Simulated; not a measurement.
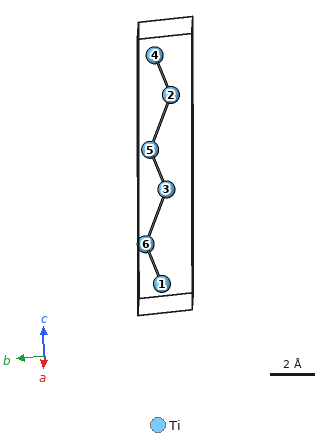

**Figure 1.** The structure as given in the input (ball-and-stick view of the cell of the calculation, set on other vectors, seen at an oblique angle; atoms are numbered from 1 in the order of the input). Near neighbours in the crystal (not all of them lie inside the picture): Ti has 10 Ti at 2.28 to 2.86 Å; Ti has 12 Ti at 2.81 to 2.86 Å.

**Ti: single-point calculation**

System: Ti (P-1, 6 atoms in the cell).
Method: DFT LDA, scalar-relativistic, plane waves, PAW, PAW set soft_1, no spin polarisation.

The structure derives from an entry of the Crystallography Open Database. Figures and captions count atoms from 1; the log counts them from 0 in places.

**Input**
```yaml
crystal:
  lattice:
    - [-1.4318407282, -2.4800208895, 0.0]
    - [1.4318407281, -2.4800208896, 0.0]
    - [0.1193200607, -1.4466788523, 13.604708223]
  atoms:
    - { symbol: Ti, position: [0.4374958333, 0.3611055556, 0.9166833333] }
    - { symbol: Ti, position: [0.6041625, 0.5833277778, 0.2500166667] }
    - { symbol: Ti, position: [0.5208291667, 0.4722166667, 0.58335] }
    - { symbol: Ti, position: [0.3124958333, 0.30555, 0.08335] }
    - { symbol: Ti, position: [0.2291625, 0.1944388889, 0.4166833333] }
    - { symbol: Ti, position: [0.1458291667, 0.0833277778, 0.7500166667] }
basis:
  ecutwfc: 520.0
kpoints:
  mp_grid: { grid: [17, 17, 4] }
hamiltonian:
  xc: lda
  pseudopotentials: { kind: paw, paw: { folder: soft_1 } }
scf:
  occupations: { method: gaussian, width: 0.15 }
output:
  forces: true
  stress: true
  eigenvalues: true
  write_density: true
  write_potential: true
  elf: true
  volumetric_format: npy
```

Machine: 4 threads of Intel Xeon (Sapphire Rapids), 32 GiB of memory available, shared host.

Run as:
```bash
dft run input.yaml --threads 4 --pin off --max-ram 8192MiB --backend cpu --events-out ev --progress --plain --runs-dir out
```

**The program's output**
```
Warning: [file] the record states the generating functional pbe (its physics header spells it `PBE`), which answers neither for hamiltonian.xc's functional nor for the lda family's — results may be inconsistent (PPs are generated against a specific XC)
Engine: dft, x86_64-unknown-linux-gnu
Pseudopotentials: kind: paw
Pseudopotential: Ti, paw, valence charge 12, recommended cutoff 420 eV (normal), [file]
Functional definition: SPW92
  exchange = slater_x
  correlation = pw_c
Crystal: 6 atoms, lattice volume = 96.620 Å³
Basis set: ecut = 520 eV, 2631 PW (Γ)
Bands: 44, of which v1, the nominal top of the filled ones, is band 36 counted from 1 (35 counted from 0)
Symmetry: 2 space group operations
Space group: P-1 (ITA 2), of the structure as read, at distance tolerance 4.6e-5 Å
k-points: 579 of 1156
Non-local potential: Ti, projectors of the file, l = 0: 3, l = 1: 2, l = 2: 3, l = 3: 1
PAW form: soft (Blöchl's): semilocal exchange-correlation on the pseudo side does not see the compensation charge
PAW frozen core: Ti, regenerated for the run's functional, and the local potential with it (the file was generated under x = pbe(κ = 0.804, μ = 0.2195149727645171), c = pbe(β = 0.06672455060314922))
PAW one-centre angular grid: Ti, 590 points (default); XC on 64 Gauss nodes
Initial density: superposition of atomic densities (chi_scale 0.1, normalization cell)
Initial wavefunctions: pseudopotential atomic-orbital guess
Functional: x = slater, c = lda
SCF iter   1: F=—  HF=-14702.624829 eV  |F-HF|=—  |Δ(HF+E_count)|=         —  Δρ=5.98e-2  dr2=6.06e0  ethr=3.10e-3  ⟨swp⟩=6.0  Hψ=88504  notcnv=0
preconditioner: auto → Kerker (q_TF=auto, 2.598 Å⁻¹)  [metal: Δε(μ)=0.002 eV  Ē_g=2.794 eV  σ=0.150 eV  W_gap=0.01  n_scr=22 (ndim 8)  ℏωp=18.5 eV  f_vac=0.000  D(μ)=6.10/eV (n_scr^D=74)]
SCF iter   2: F=—  HF=-14701.689751 eV  |F-HF|=—  |Δ(HF+E_count)|=   9.35e-1  Δρ=2.71e-2  dr2=1.52e0  ethr=3.10e-3  ⟨swp⟩=2.2  Hψ=40999  notcnv=0  defer=454
SCF iter   3: F=—  HF=-14701.464633 eV  |F-HF|=—  |Δ(HF+E_count)|=   2.25e-1  Δρ=4.62e-3  dr2=1.51e-2  ethr=2.11e-3  ⟨swp⟩=2.4  Hψ=35324  notcnv=0  defer=454
SCF iter   4: F=—  HF=-14701.465781 eV  |F-HF|=—  |Δ(HF+E_count)|=   1.15e-3  Δρ=1.55e-3  dr2=1.83e-3  ethr=2.10e-5  ⟨swp⟩=2.1  Hψ=34781  notcnv=0  defer=430
SCF iter   5: F=—  HF=-14701.465644 eV  |F-HF|=—  |Δ(HF+E_count)|=   1.37e-4  Δρ=2.08e-4  dr2=4.07e-5  ethr=2.54e-6  ⟨swp⟩=2.0  Hψ=30830  notcnv=0  defer=416
SCF iter   6: F=—  HF=-14701.465639 eV  |F-HF|=—  |Δ(HF+E_count)|=   4.71e-6  Δρ=5.27e-5  dr2=4.78e-6  ethr=5.66e-8  ⟨swp⟩=2.0  Hψ=31934  notcnv=0  defer=416
SCF iter   7: F=—  HF=-14701.465639 eV  |F-HF|=—  |Δ(HF+E_count)|=   4.67e-7  Δρ=1.13e-5  dr2=2.67e-7  ethr=6.64e-9  ⟨swp⟩=2.5  Hψ=33152  notcnv=0  defer=416
SCF iter   8: F=-14701.465639 eV  HF=-14701.465639 eV  |F-HF|=9.15e-9  |Δ(HF+E_count)|=   2.35e-8  Δρ=3.24e-6  dr2=1.15e-8  ethr=1.39e-10  ⟨swp⟩=11.4  Hψ=147291  notcnv=0
SCF 1 converged in 8 iterations: F = -14701.465639 eV  dr2 = 1.15e-8
  greatest PAW one-centre occupation: 0.998 electrons in one spin orbital (limit 2), on the Ti atom at site 4 (counted from 0), in its partial waves of l = 0
SCF converged after 8 iterations
Free energy (F): -14701.465639 eV
Harris-Foulkes:  -14701.465639 eV  (|F-HF|=9.15e-9)
Internal energy: -14701.388819 eV  (E = F + TS)
E sigma→0 (E₀):  -14701.427229 eV
Entropy (-TS):   -0.076819 eV (-12.803 meV/atom)
Fermi energy:    14.077096 eV
--- Per-component energies (eV) ---
  E_band       = -866.440923
  E_kinetic    = 1698.808518
  E_local      = -5051.812445  (includes V_loc(G=0)·N_el)
  E_nonlocal   = 392.295865
  E_hartree    = 2011.539743
  E_xc         = -693.678289
  E_vxc        = -874.057485  (∫ρ·V_xc dr)
  E_paw        = -5966.359390  (= ΣΔE_a)
  E_vpaw       = -1054.749458  (= ΣTr[D̂ρ^β])
  E_aug_tail   = -0.000163  (compensation charges beyond the density's cutoff)
  E_ewald      = -7094.138364
  E_core_change = 1.955704  (= ΣΔE_core)
  E_smearing   = -0.076819  (= −TS)
  E_closure    = -0.000000  (closes the sum)
  Σ components = -14701.465639   (vs F -14701.465639, Δ=0.00e0)
--- Forces (eV/Å), atoms counted from 1 ---
  atom   1  Ti    -0.13905047    -0.28589352    -1.36850729
  atom   2  Ti    -0.00758491    -0.00419190    -0.26860249
  atom   3  Ti     0.00641127     0.00865671     0.06637355
  atom   4  Ti     0.13905047     0.28589352     1.36850729
  atom   5  Ti    -0.00641127    -0.00865671    -0.06637355
  atom   6  Ti     0.00758491     0.00419190     0.26860249
  max |Σ_I F_I| component: 3.56e-17 eV/Å
--- Stress (GPa, compression-positive) ---
       -1.429706      -0.011866       0.394478
       -0.011866      -0.696751       0.930438
        0.394478       0.930438       2.084274
  P = ⅓ Tr σ = -0.0141 GPa (-0.141 kbar)
--- Band table (eV; the first three rows and the last of 579) ---
  k-point 0: bands = ["-41.9956", "-41.9349", "-41.9308", "-41.8398", "-41.8326", "-41.6201", "-19.2342", "-18.8856", "-18.7188", "-18.3353", "-18.2062", "-18.1902", "-18.1893", "-18.1548", "-18.1532", "-18.1104", "-18.1079", "-18.0913", "-18.0900", "-18.0438", "-18.0388", "-17.8985", "-17.8938", "-17.7365", "7.9422", "8.8776", "8.9221", "10.6745", "10.8728", "11.6259", "13.6176", "14.3064", "14.4023", "14.7568", "14.7713", "14.7719", "14.7923", "14.8731", "14.8961", "14.9037", "14.9258", "14.9367", "15.1548", "15.3403"]
  k-point 1: bands = ["-41.9935", "-41.9523", "-41.9090", "-41.8566", "-41.8222", "-41.6201", "-19.2311", "-18.9127", "-18.6695", "-18.3923", "-18.1906", "-18.1897", "-18.1714", "-18.1529", "-18.1512", "-18.1148", "-18.1132", "-18.0870", "-18.0862", "-18.0446", "-18.0400", "-17.8984", "-17.8937", "-17.7389", "8.0009", "8.5105", "9.3643", "10.3504", "11.0513", "11.6366", "13.5756", "14.3609", "14.5028", "14.7336", "14.7422", "14.7779", "14.7926", "14.8357", "14.8631", "14.8801", "15.0038", "15.0536", "15.1260", "15.2515"]
  k-point 2: bands = ["-41.9908", "-41.9610", "-41.8896", "-41.8747", "-41.8175", "-41.6202", "-19.2278", "-18.9336", "-18.6135", "-18.4517", "-18.1909", "-18.1901", "-18.1517", "-18.1494", "-18.1459", "-18.1188", "-18.1176", "-18.0841", "-18.0828", "-18.0456", "-18.0413", "-17.8984", "-17.8937", "-17.7413", "8.1204", "8.2787", "9.8275", "9.9051", "11.1328", "11.6486", "13.5383", "14.4802", "14.5151", "14.7360", "14.7490", "14.7511", "14.7613", "14.8740", "14.8798", "14.9070", "14.9799", "15.1265", "15.1578", "15.1775"]
  k-point 578: bands = ["-41.8331", "-41.8129", "-41.8029", "-41.7795", "-41.7721", "-41.5288", "-19.0954", "-18.8809", "-18.8560", "-18.7793", "-18.7368", "-18.6811", "-18.5538", "-18.4729", "-18.3858", "-18.3441", "-18.3216", "-18.2845", "-18.2648", "-18.2428", "-18.2060", "-18.1717", "-18.0341", "-17.7286", "11.2800", "11.3858", "11.5709", "11.6998", "11.8012", "12.0759", "12.3492", "12.7692", "12.9984", "13.1768", "13.4330", "13.7766", "14.4089", "14.6392", "14.7618", "15.1806", "15.3047", "15.4578", "15.5568", "15.8383"]
```

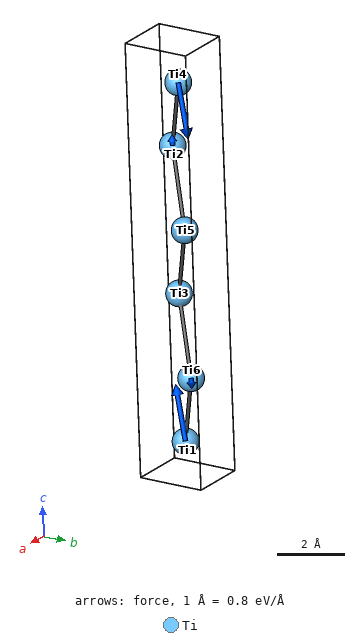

**Figure 2.** Forces on the atoms as blue arrows (ball-and-stick view of the cell of the calculation, set on other vectors, seen slightly off an axis; atoms are numbered from 1 in the order of the input); the smallest are left out. The largest act on Ti1, Ti4 (1.40 eV/Å). The geometry is not a stationary point of this energy.

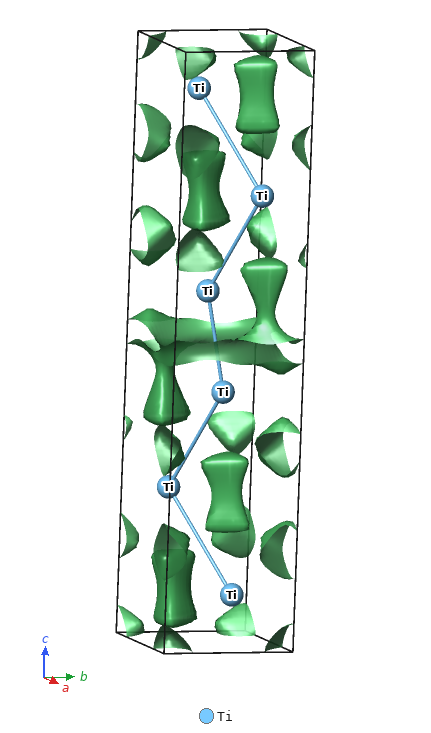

**Figure 3.** Isosurface of the electron localisation function at 0.5 (green), seen slightly off an axis. Only the valence region is drawn (cores and ρ < 0.01 e/Å³ removed). Sticks mark near contacts. The outline is the cell set on symmetry axes. Profiles from the grid: Ti–Ti (2.28 Å): the ELF is about 0.15 at the midpoint (no shared electron pair). Core electrons are frozen (PAW), so the fields are smoothed inside the atomic spheres.

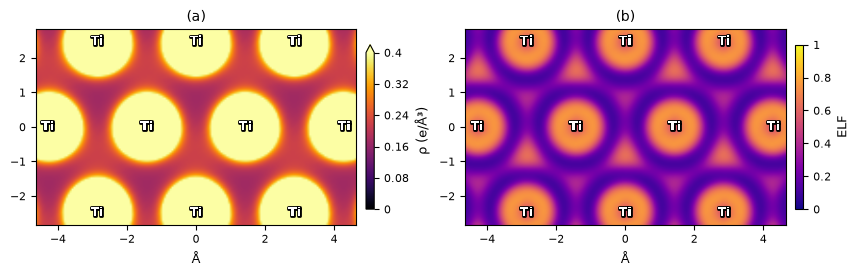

**Figure 4.** (a) valence charge density (pseudo); (b) electron localisation function on the (001) plane of the conventional cell. Atoms in the plane: Ti. Away from the nuclei the density in this plane falls to 0.17 e/Å³ at its lowest. The strong features right at Ti lie inside the PAW spheres (semicore, d or f shells) and say nothing about bonding.

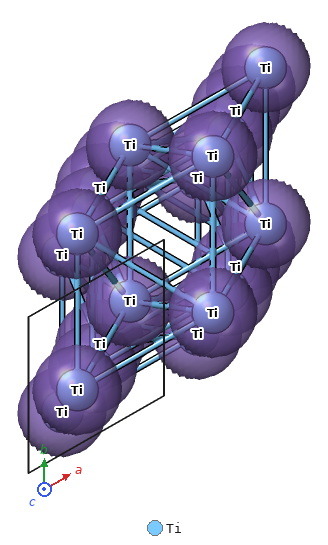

**Figure 5.** Isosurface of the valence charge density (pseudo) at 1 e/Å³ (purple), seen along the c axis. Sticks mark near contacts. The outline is the cell set on symmetry axes. At this value the density breaks into separate islands; it holds about 70 % of the electrons treated as valence (semicore included). It is pinched off along the Ti–Ti (2.28 Å) contacts. On the grid the lowest density along these lines, outside the cores, is 0.45 e/Å³ (Ti–Ti, 2.28 Å).

**Key numbers**

| quantity | value |
| --- | --- |
| outcome | converged |
| space group (tolerance 0.01 Å) | P-1 (2) |
| electrons treated | 72 |
| free energy | −14701.4656 eV |
| Fermi energy | 14.077 eV |
| gap on the k-point mesh | none (metallic) |
| pressure | −0.01 GPa |
| largest force (length of the vector) | 1.405 eV/Å |
| wall time | 44 s (CPU time 2.8 min) |
| peak memory | 2.2 GiB |

**Remarks**

Warnings of the run: the PAW datasets were made with another functional.
